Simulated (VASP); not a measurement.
# The band structure of TlBiS₂ by LDA, PBE and r²SCAN

TlBiS₂ (space group R3̄m, No. 166), a = 4.104 Å and c = 21.872 Å. The same cell and path were run with LDA, PBE and r²SCAN in VASP. Each set has its zero at its own valence-band top.

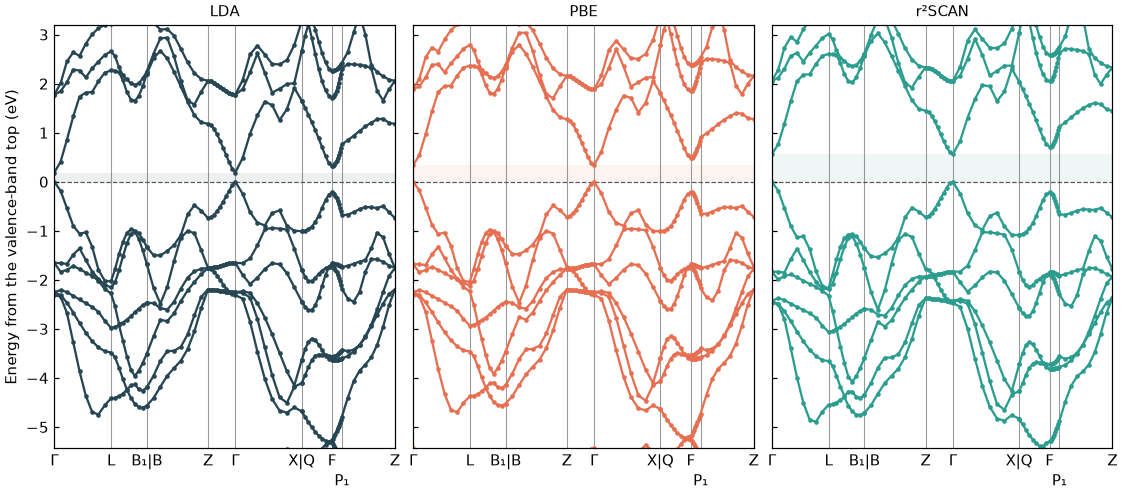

| functional | gap on the path (eV) | smallest vertical gap (eV) | valence top | conduction bottom |
| --- | --- | --- | --- | --- |
| LDA | 0.19 | 0.19 | Γ | Γ |
| PBE | 0.33 | 0.33 | Γ | Γ |
| r²SCAN | 0.56 | 0.56 | Γ | Γ |

r²SCAN gives the widest gap on this path, 0.56 eV, and LDA the narrowest, 0.19 eV: 0.37 eV apart. Both band edges stay at the same points. Spin–orbit coupling is left out; with Bi and Tl in the crystal it would split and shift some of these bands, gaps included.

Unless a measurement is named, the values are calculated.

What the underlying runs cost (VASP, SCF and bands, TlBiS2, 4 atoms, k-mesh 6×6×6, cutoff 350 eV), all on 8 MPI ranks of Intel Xeon Platinum 8259CL at 2.50GHz (Skylake/Cascade Lake), shared host:

| level | wall time |
| --- | --- |
| LDA | 62 s |
| PBE | 68 s |
| r2SCAN | 3.6 min |
